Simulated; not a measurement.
**CH₂INS: single points with varied inputs**

Aim: run CH₂INS under a spread of inputs, and see what each costs and gives.

Computed with an electronic-structure code, Gaussian basis. Level: the settings change from run to run.

## (1) The relaxed structure

An earlier PBE0-D4 in a triple-zeta def2 set relaxation fixed the geometry. I takes a core potential in def2 sets; no spin-orbit term is included.

SMILES `N=C(S)I`, 6 atoms, charge 0, spin multiplicity 1.

Atoms are counted from 1 here; the program's logs count them from 0.

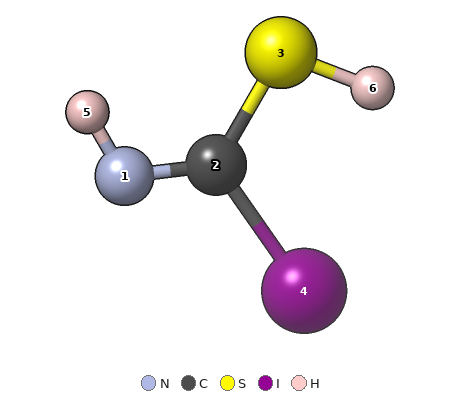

The geometry (nitrogen light blue, carbon dark grey, sulfur yellow, iodine purple, hydrogen pink); atoms are numbered from 1 in the order of the file.

## (2) wPBEh/def2-mTZVPP

in.yaml

```yaml
crystal:
  periodic: [false, false, false]
  atoms:
    - {symbol: N, position_ang: [1.065476, -1.052556, -0.067516]}
    - {symbol: C, position_ang: [0.089384, -0.279466, -0.138463]}
    - {symbol: S, position_ang: [-0.100125, 1.224650, 0.757600]}
    - {symbol: I, position_ang: [-1.502641, -0.788511, -1.443522]}
    - {symbol: H, position_ang: [1.787802, -0.738451, 0.580451]}
    - {symbol: H, position_ang: [-1.297796, 1.570335, 0.265352]}
basis:
  gaussian: {orbitals: def2-mTZVPP}
hamiltonian: {xc: {name: wPBEh}}
output: {forces: true}
```

Run with:

```console
dft run in.yaml --threads 2 --pin off --events-out ev --progress --plain --max-ram 4352MiB
```

Log, shortened:

```text
Functional definition: wPBEh
  name "wPBEh"
  cite "Heyd, Scuseria & Ernzerhof, J. Chem. Phys. 118, 8207 (2003) doi:10.1063/1.1564060"
  cite "Krukau, Vydrov, Izmaylov & Scuseria, J. Chem. Phys. 125, 224106 (2006) doi:10.1063/1.2404663"
  cite "Heyd & Scuseria, J. Chem. Phys. 120, 7274 (2004) doi:10.1063/1.1668634"
  cite "Ernzerhof & Perdew, J. Chem. Phys. 109, 3313 (1998) doi:10.1063/1.476928"
  cite "Perdew, Burke & Ernzerhof, Phys. Rev. Lett. 77, 3865 (1996) doi:10.1103/PhysRevLett.77.3865"
  parent pbe
[...]
1062 factors; integrals over basis functions are off by at most 1.2e-3 eV
76 factors; integrals over basis functions are off by at most 4.7e-7 eV
[...]
mean field -21488.10923883 eV, -789.6734493634 hartree, gradient 7.1e-5 eV, S^2 0.000000; 0 other end points of the search recorded, 0 dependent functions left out
[...]
reference -21488.10926900 eV, -789.6734504723 hartree; 28, 28 occupied and 88, 88 virtual orbitals, 1062 factors
Total energy: -21488.10926900 eV, -789.6734504723 hartree
Atom 0 at     1.065476    -1.052556    -0.067516 Å, force     0.002811     0.027187     0.019947 eV/Å
Atom 1 at     0.089384    -0.279466    -0.138463 Å, force     0.213708    -0.218150    -0.017356 eV/Å
Atom 2 at    -0.100125     1.224650     0.757600 Å, force     0.064854     0.248152     0.205979 eV/Å
Atom 3 at    -1.502641    -0.788511    -1.443522 Å, force    -0.201950    -0.083651    -0.178348 eV/Å
Atom 4 at     1.787802    -0.738451     0.580451 Å, force     0.016460    -0.020327    -0.003665 eV/Å
Atom 5 at    -1.297796     1.570335     0.265352 Å, force    -0.095883     0.046789    -0.026557 eV/Å
Dipole moment:    -0.078548     0.329645     0.173977 e Å
```

Run time: 1.4 s. Hardware: 2 threads of AMD EPYC 9B45, shared host; peak memory 0.26 GiB.

Largest force 0.329 eV/Å, dipole 1.83 D.

## (3) PBEsol/def2-mTZVP

Set apart from the defaults: density fitting with def2-universal-jkfit, high accuracy.

in.yaml: that of step 2 with these lines changed.

```diff
@@ -10,4 +10,4 @@
 basis:
-  gaussian: {orbitals: def2-mTZVPP}
-hamiltonian: {xc: {name: wPBEh}}
-output: {forces: true}
+  gaussian: {orbitals: def2-mTZVP, fitting: {mean_field: def2-universal-jkfit}}
+hamiltonian: {xc: {name: PBEsol}}
+accuracy: high
```

Launched as before.

Log:

```text
Functional definition: PBEsol
  name "PBEsol"
  cite "Perdew et al., Phys. Rev. Lett. 100, 136406 (2008) doi:10.1103/PhysRevLett.100.136406"
  cite "Perdew, Burke & Ernzerhof, Phys. Rev. Lett. 77, 3865 (1996) doi:10.1103/PhysRevLett.77.3865"
  parent pbesol
  exchange = pbesol_x
  correlation = pbesol_c
534 factors; integrals over basis functions are off by at most 5.3e-1 eV
mean field evaluation 1: about -21437.6601 eV, gradient 7.7e1 eV
mean field evaluation 2: about -21320.2066 eV, gradient 1.8e2 eV
mean field evaluation 4: about -21446.4290 eV, gradient 4.2e1 eV
mean field evaluation 8: about -21450.7271 eV, gradient 1.7e-1 eV
mean field evaluation 16: about -21450.7284 eV, gradient 1.3e-5 eV
mean field -21450.72837735 eV, -788.2997280418 hartree, gradient 7.5e-8 eV, S^2 0.000000; 0 other end points of the search recorded, 0 dependent functions left out
reference -21450.72838030 eV, -788.2997281501 hartree; 28, 28 occupied and 74, 74 virtual orbitals, 534 factors
Total energy: -21450.72838030 eV, -788.2997281501 hartree
```

It took 0.9 s on 2 threads of AMD EPYC 9B45, shared host.

## (4) SVWN5/def2-TZVPD

Options: charge -1, multiplicity 2, relativity set to scalar, the search for lower states set to light.

in.yaml: that of step 3 with these lines changed.

```diff
@@ -10,4 +10,6 @@
 basis:
-  gaussian: {orbitals: def2-mTZVP, fitting: {mean_field: def2-universal-jkfit}}
-hamiltonian: {xc: {name: PBEsol}}
-accuracy: high
+  gaussian: {orbitals: def2-TZVPD}
+total_charge: -1
+magnetization: {spin_polarized: true, initial_magnetization: 1}
+hamiltonian: {xc: {name: SVWN5}, pseudopotentials: {relativity: scalar}}
+scf: {lower_state_search: light}
```

Launched as before.

Log:

```text
Functional definition: SVWN5
  name "SVWN5"
  cite "Dirac, Proc. Camb. Phil. Soc. 26, 376 (1930) doi:10.1017/S0305004100016108"
  cite "Slater, Phys. Rev. 81, 385 (1951) doi:10.1103/PhysRev.81.385"
  cite "Vosko, Wilk & Nusair, Can. J. Phys. 58, 1200 (1980) doi:10.1139/p80-159"
  exchange = slater_x
  correlation = vwn5_c
1162 factors; their error is unknown
mean field evaluation 1: about -21446.6208 eV, gradient 4.2e1 eV
mean field evaluation 2: about -21315.2782 eV, gradient 1.2e2 eV
mean field evaluation 4: about -21452.8627 eV, gradient 2.0e1 eV
mean field evaluation 8: about -21454.8338 eV, gradient 6.6e-1 eV
mean field evaluation 16: about -21454.8208 eV, gradient 1.3e-3 eV
mean field evaluation 32: about -21453.3712 eV, gradient 7.3e0 eV
mean field evaluation 64: about -21454.7732 eV, gradient 2.1e0 eV
mean field -21454.82081462 eV, -788.4501223373 hartree, gradient 1.9e-5 eV, S^2 0.751132; 8 other end points of the search recorded, 0 dependent functions left out
reference -21454.82085878 eV, -788.4501239603 hartree; 29, 28 occupied and 168, 169 virtual orbitals, 1162 factors
Total energy: -21454.82085878 eV, -788.4501239603 hartree
Relativity: scalar
```

Wall time 3 s (2 threads of AMD EPYC 9B45, shared host); peak memory 0.57 GiB.

⟨S²⟩ 0.751.

## (5) wPBEh/ANO-RCC-VTZP

Options: multiplicity 3.

in.yaml: that of step 4 with these lines changed.

```diff
@@ -10,6 +10,5 @@
 basis:
-  gaussian: {orbitals: def2-TZVPD}
-total_charge: -1
-magnetization: {spin_polarized: true, initial_magnetization: 1}
-hamiltonian: {xc: {name: SVWN5}, pseudopotentials: {relativity: scalar}}
-scf: {lower_state_search: light}
+  gaussian: {orbitals: ANO-RCC-VTZP}
+magnetization: {spin_polarized: true, initial_magnetization: 2}
+hamiltonian: {xc: {name: wPBEh}}
+output: {forces: true}
```

Same command.

Log, shortened:

```text
Functional definition: wPBEh
  name "wPBEh"
  cite "Heyd, Scuseria & Ernzerhof, J. Chem. Phys. 118, 8207 (2003) doi:10.1063/1.1564060"
  cite "Krukau, Vydrov, Izmaylov & Scuseria, J. Chem. Phys. 125, 224106 (2006) doi:10.1063/1.2404663"
  cite "Heyd & Scuseria, J. Chem. Phys. 120, 7274 (2004) doi:10.1063/1.1668634"
  cite "Ernzerhof & Perdew, J. Chem. Phys. 109, 3313 (1998) doi:10.1063/1.476928"
  cite "Perdew, Burke & Ernzerhof, Phys. Rev. Lett. 77, 3865 (1996) doi:10.1103/PhysRevLett.77.3865"
  parent pbe
[...]
1316 factors; integrals over basis functions are off by at most 9.4e-4 eV
80 factors; integrals over basis functions are off by at most 8.3e-6 eV
[...]
mean field -207031.30480984 eV, -7608.2601209031 hartree, gradient 6.1e-6 eV, S^2 2.007431; 9 other end points of the search recorded, 0 dependent functions left out
[...]
reference -207031.30487204 eV, -7608.2601231888 hartree; 43, 41 occupied and 147, 149 virtual orbitals, 1316 factors
Total energy: -207031.30487204 eV, -7608.2601231888 hartree
Relativity: scalar
Atom 0 at     1.065476    -1.052556    -0.067516 Å, force     0.194572    -0.315347    -0.094294 eV/Å
Atom 1 at     0.089384    -0.279466    -0.138463 Å, force     2.588184     1.776796     2.759475 eV/Å
Atom 2 at    -0.100125     1.224650     0.757600 Å, force     0.611325     0.295217     0.568247 eV/Å
Atom 3 at    -1.502641    -0.788511    -1.443522 Å, force    -3.087264    -1.302440    -2.742601 eV/Å
Atom 4 at     1.787802    -0.738451     0.580451 Å, force     0.148087    -0.294487    -0.108248 eV/Å
Atom 5 at    -1.297796     1.570335     0.265352 Å, force    -0.454904    -0.159739    -0.382579 eV/Å
Dipole moment:    -0.177406     0.130145    -0.019877 e Å
```

It took 37 s on 2 threads of AMD EPYC 9B45, shared host; peak memory 1.1 GiB.

Largest force 4.330 eV/Å, dipole 1.06 D, ⟨S²⟩ 2.007.

## (6) r2SCAN/x2c-TZVPPall

This run has D4 dispersion.

in.yaml: that of step 5 with these lines changed.

```diff
@@ -10,5 +10,3 @@
 basis:
-  gaussian: {orbitals: ANO-RCC-VTZP}
-magnetization: {spin_polarized: true, initial_magnetization: 2}
-hamiltonian: {xc: {name: wPBEh}}
-output: {forces: true}
+  gaussian: {orbitals: x2c-TZVPPall}
+hamiltonian: {xc: {name: r2SCAN}, dispersion: d4}
```

Launched as before.

Log:

```text
Functional definition: r2SCAN
  name "r2SCAN"
  cite "Furness, Kaplan, Ning, Perdew & Sun, J. Phys. Chem. Lett. 11, 8208 (2020) doi:10.1021/acs.jpclett.0c02405"
  cite "Furness, Kaplan, Ning, Perdew & Sun, J. Phys. Chem. Lett. 11, 9248 (2020) doi:10.1021/acs.jpclett.0c03077"
  parent r2scan
  parameter k0 = 0.174
  parameter k1 = 0.065
  parameter a1 = 4.9479
  exchange = r2scan_x(k0 = k0, k1 = k1, a1 = a1)
  correlation = r2scan_c
1236 factors; their error is unknown
mean field evaluation 1: about -207044.2846 eV, gradient 7.1e1 eV
mean field evaluation 2: about -206949.5403 eV, gradient 1.6e2 eV
mean field evaluation 4: about -207053.1413 eV, gradient 3.3e1 eV
mean field evaluation 8: about -207055.3959 eV, gradient 2.2e-1 eV
mean field evaluation 16: about -207055.3672 eV, gradient 2.8e-4 eV
mean field -207055.36716192 eV, -7609.1443960321 hartree, gradient 7.2e-5 eV, S^2 0.000000; 0 other end points of the search recorded, 0 dependent functions left out
reference -207055.36717026 eV, -7609.1443963383 hartree; 42, 42 occupied and 150, 150 virtual orbitals, 1236 factors
Total energy: -207055.40671067 eV, -7609.1458494218 hartree
Relativity: scalar
```

Wall time 2 s (2 threads of AMD EPYC 9B45, shared host); peak memory 0.28 GiB.

## (7) PBE0/def2-TZVP

This run has D4 dispersion, relativity set to none.

in.yaml: that of step 6 with these lines changed.

```diff
@@ -10,3 +10,3 @@
 basis:
-  gaussian: {orbitals: x2c-TZVPPall}
-hamiltonian: {xc: {name: r2SCAN}, dispersion: d4}
+  gaussian: {orbitals: def2-TZVP}
+hamiltonian: {xc: {name: PBE0}, dispersion: d4, pseudopotentials: {relativity: none}}
```

The command is unchanged.

Log:

```text
Functional definition: PBE0
  name "PBE0"
  cite "Adamo & Barone, J. Chem. Phys. 110, 6158 (1999) doi:10.1063/1.478522"
  cite "Perdew, Burke & Ernzerhof, Phys. Rev. Lett. 77, 3865 (1996) doi:10.1103/PhysRevLett.77.3865"
  parent pbe
  parameter a = 0.25
  parameter kappa = 0.804
  parameter beta = 0.06672455060314922
  exchange = (1 - a)*pbe_x(kappa = kappa, mu = beta*pi^2/3) + a*exact_x
  correlation = pbe_c(beta = beta)
1112 factors; their error is unknown
mean field evaluation 1: about -21482.6416 eV, gradient 5.9e1 eV
mean field evaluation 2: about -21436.3442 eV, gradient 1.3e2 eV
mean field evaluation 4: about -21489.3688 eV, gradient 1.7e1 eV
mean field evaluation 8: about -21489.9721 eV, gradient 9.9e-2 eV
mean field evaluation 16: about -21490.2790 eV, gradient 1.9e-4 eV
mean field -21490.27903633 eV, -789.7531879507 hartree, gradient 7.1e-5 eV, S^2 0.000000; 0 other end points of the search recorded, 0 dependent functions left out
reference -21490.27906032 eV, -789.7531888323 hartree; 28, 28 occupied and 133, 133 virtual orbitals, 1112 factors
Total energy: -21490.43391761 eV, -789.7588797327 hartree
```

It took 1 s on 2 threads of AMD EPYC 9B45, shared host; peak memory 0.38 GiB.

## (8) wB97X/ANO-RCC-VTZP

Options: high accuracy.

in.yaml: that of step 7 with these lines changed.

```diff
@@ -10,3 +10,4 @@
 basis:
-  gaussian: {orbitals: def2-TZVP}
-hamiltonian: {xc: {name: PBE0}, dispersion: d4, pseudopotentials: {relativity: none}}
+  gaussian: {orbitals: ANO-RCC-VTZP}
+hamiltonian: {xc: {name: wB97X}}
+accuracy: high
```

The command is unchanged.

Log, shortened:

```text
Functional definition: wB97X
  name "wB97X"
  cite "Chai & Head-Gordon, J. Chem. Phys. 128, 084106 (2008) doi:10.1063/1.2834918"
  cite "Becke, J. Chem. Phys. 107, 8554 (1997) doi:10.1063/1.475007"
[...]
  # The coefficients of nought are those of the uniform gas.
[...]
      + exact_x_lr(omega)
[...]
      + integral(e_c_pw_opposite_spin*poly(b97_u_opposite, 1, cos1, cos2, cos3, cos4))
3469 factors; integrals over basis functions are off by at most 4.9e-9 eV
537 factors; integrals over basis functions are off by at most 1.3e-9 eV
[...]
mean field -207059.46628012 eV, -7609.2950358475 hartree, gradient 3.5e-8 eV, S^2 0.000000; 0 other end points of the search recorded, 0 dependent functions left out
reference -207059.46627522 eV, -7609.2950356670 hartree; 42, 42 occupied and 148, 148 virtual orbitals, 3469 factors
Total energy: -207059.46627522 eV, -7609.2950356670 hartree
Relativity: scalar
```

Run time: 69 s. Hardware: 2 threads of AMD EPYC 9B45, shared host; peak memory 1.7 GiB.

## (9) wB97X-V/x2c-TZVPPall

Options: unrestricted orbitals, the search for lower states set to full.

in.yaml: that of step 8 with these lines changed.

```diff
@@ -10,4 +10,5 @@
 basis:
-  gaussian: {orbitals: ANO-RCC-VTZP}
-hamiltonian: {xc: {name: wB97X}}
-accuracy: high
+  gaussian: {orbitals: x2c-TZVPPall}
+magnetization: {spin_polarized: true, initial_magnetization: 0}
+hamiltonian: {xc: {name: wB97X-V}}
+scf: {lower_state_search: full}
```

The command is unchanged.

Log, shortened:

```text
Functional definition: wB97X-V
  name "wB97X-V"
  cite "Mardirossian & Head-Gordon, Phys. Chem. Chem. Phys. 16, 9904 (2014) doi:10.1039/C3CP54374A"
  cite "Becke, J. Chem. Phys. 107, 8554 (1997) doi:10.1063/1.475007"
  cite "Vydrov & Van Voorhis, J. Chem. Phys. 133, 244103 (2010) doi:10.1063/1.3521275"
[...]
      + integral(e_c_pw_opposite_spin*poly(b97_u_opposite, cos0, cos1)) + vv10(b, c)
1313 factors; their error is unknown
230 factors; integrals over basis functions are off by at most 9.3e-6 eV
[...]
mean field -207046.63794485 eV, -7608.8236032216 hartree, gradient 9.0e-6 eV, S^2 0.000000; 0 other end points of the search recorded, 0 dependent functions left out
reference -207046.63794338 eV, -7608.8236031675 hartree; 42, 42 occupied and 150, 150 virtual orbitals, 1313 factors
Total energy: -207046.63794338 eV, -7608.8236031675 hartree
Relativity: scalar
```

It took 7.5 s on 2 threads of AMD EPYC 9B45, shared host; peak memory 1 GiB.

⟨S²⟩ 0.000.

## (10) HSE06/def2-SVP

in.yaml: that of step 9 with these lines changed.

```diff
@@ -10,5 +10,3 @@
 basis:
-  gaussian: {orbitals: x2c-TZVPPall}
-magnetization: {spin_polarized: true, initial_magnetization: 0}
-hamiltonian: {xc: {name: wB97X-V}}
-scf: {lower_state_search: full}
+  gaussian: {orbitals: def2-SVP}
+hamiltonian: {xc: {name: HSE06}}
```

Launched as before.

Log, shortened:

```text
Functional definition: HSE06
  name "HSE06"
  cite "Heyd, Scuseria & Ernzerhof, J. Chem. Phys. 118, 8207 (2003) doi:10.1063/1.1564060"
  cite "Krukau, Vydrov, Izmaylov & Scuseria, J. Chem. Phys. 125, 224106 (2006) doi:10.1063/1.2404663"
  cite "Heyd & Scuseria, J. Chem. Phys. 120, 7274 (2004) doi:10.1063/1.1668634"
  cite "Ernzerhof & Perdew, J. Chem. Phys. 109, 3313 (1998) doi:10.1063/1.476928"
  cite "Perdew, Burke & Ernzerhof, Phys. Rev. Lett. 77, 3865 (1996) doi:10.1103/PhysRevLett.77.3865"
  parent pbe
[...]
  # The whole range is PBE's own exchange, as in plane waves. The composition of these papers is wPBEh.
[...]
888 factors; integrals over basis functions are off by at most 1.2e-3 eV
68 factors; integrals over basis functions are off by at most 4.5e-7 eV
[...]
mean field -21482.91619804 eV, -789.4826086342 hartree, gradient 4.4e-5 eV, S^2 0.000000; 0 other end points of the search recorded, 0 dependent functions left out
reference -21482.91622486 eV, -789.4826096200 hartree; 28, 28 occupied and 54, 54 virtual orbitals, 888 factors
Total energy: -21482.91622486 eV, -789.4826096200 hartree
```

It took 0.7 s on 2 threads of AMD EPYC 9B45, shared host.

## (11) The runs in one table

| level | charge | multiplicity | geometry | functions | energy (eV) | time |
| --- | --- | --- | --- | --- | --- | --- |
| wPBEh/def2-mTZVPP | 0 | 1 | relaxed | 116 | -21488.109 | 1.4 s |
| PBEsol/def2-mTZVP | 0 | 1 | relaxed | 102 | -21450.728 | 0.9 s |
| SVWN5/def2-TZVPD | -1 | 2 | relaxed | 197 | -21454.821 | 3 s |
| wPBEh/ANO-RCC-VTZP | 0 | 3 | relaxed | 190 | -207031.305 | 37 s |
| r2SCAN/x2c-TZVPPall | 0 | 1 | relaxed | 192 | -207055.407 | 2 s |
| PBE0/def2-TZVP | 0 | 1 | relaxed | 161 | -21490.434 | 1 s |
| wB97X/ANO-RCC-VTZP | 0 | 1 | relaxed | 190 | -207059.466 | 69 s |
| wB97X-V/x2c-TZVPPall | 0 | 1 | relaxed | 192 | -207046.638 | 7.5 s |
| HSE06/def2-SVP | 0 | 1 | relaxed | 82 | -21482.916 | 0.7 s |

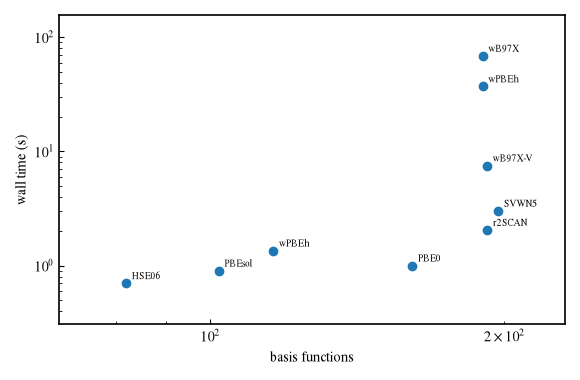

Wall time against the number of basis functions (shared host).

## (12) Summary of results

```
                                         quantity                     value
                                             runs                         9
                                         quickest     HSE06/def2-SVP, 0.7 s
                                          slowest  wB97X/ANO-RCC-VTZP, 69 s
spread of total energies, same state and geometry               185608.7 eV
```

wB97X/ANO-RCC-VTZP took 98 times as long as HSE06/def2-SVP. The jobs differ in tasks and options as well as level. The totals spread over 185609 eV; they can't be compared across methods or bases. Some of these runs are scalar-relativistic and others not, which shifts the totals of all-electron atoms past neon by eV; core potentials, where a basis has them, take the core out of the total altogether. At the PBE0-D4/def2-TZVP geometry and in the same state, runs without warnings or point charges leave forces up to 0.33 eV/Å (wPBEh/def2-mTZVPP).
